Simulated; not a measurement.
# Formation energy of V_Cl in LiCl

A Cl vacancy (V_Cl) in LiCl (Fm3̄m), in a supercell of 54 atoms. The energies are PBE results of an electronic-structure code. Zero on the horizontal axis is the valence edge.

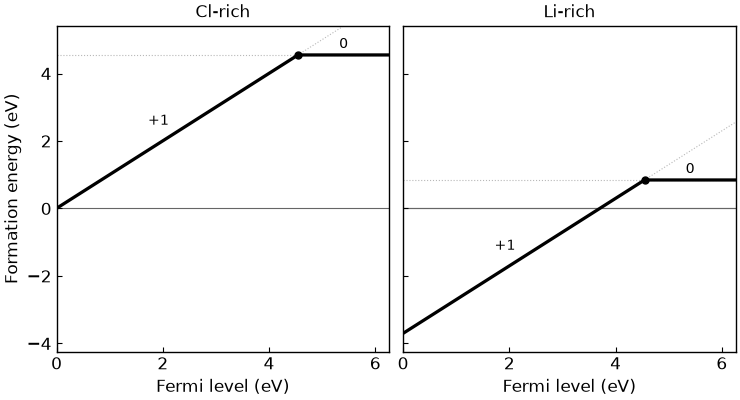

As the Fermi level rises through the gap, the lowest state goes +1 → 0. The transition level is ε(+1/0) = 4.54 eV above the valence edge. Going from Cl-rich to Li-rich conditions lowers all formation energies by 3.70 eV and leaves the transition levels where they are. Dotted lines continue the other charge states. Under Li-rich conditions the energy falls below zero for some positions of the Fermi level, where the crystal would take up the defect by itself. Compounds other than the host aren't considered in these limits. Charge states from +1 to 0 were run. PBE gives a gap of 6.26 eV, probably less than the measured one, and it can misplace deep levels by an eV or more.

Unless a measurement is named, the values are calculated.

Measured cost of this study's runs, whether or not they are used above, all on 4 threads of Arm Neoverse N1, shared host:

| run | level | formula | atoms | charge | k-mesh | cutoff | wall time |
| --- | --- | --- | --- | --- | --- | --- | --- |
| relaxation of atoms | PBE, spin-polarised | Li27Cl26 | 53 | 0 | 1×1×1 | 420 eV | 52 s |
| relaxation of atoms | PBE | Li27Cl26 | 53 | +1 | 1×1×1 | 420 eV | 34 s |
| SCF and bands | PBE | LiCl | 2 | 0 | 3×3×3 | 420 eV | 0.88 s |
| SCF and fields at the nuclei, from a saved state | PBE, spin-polarised | Li27Cl26 | 53 | 0 | 2×2×2 | 420 eV | 3.9 min |
| SCF, from a saved state | PBE | Li27Cl26 | 53 | +1 | 2×2×2 | 420 eV | 1.9 min |
| SCF, from a saved state | PBE, spin-polarised | Li27Cl26 | 53 | 0 | 2×2×2 | 420 eV | 3.1 min |
| SCF and bands | PBE | LiCl | 2 | 0 | 6×6×6 | 420 eV | 1.3 s |
| place-levels (post-processing) | PBE | Li27Cl26 | 53 | 0 | – | – | 0.31 s |

Each time is that of one step. Some steps read the files of earlier runs, which need not all be listed here.
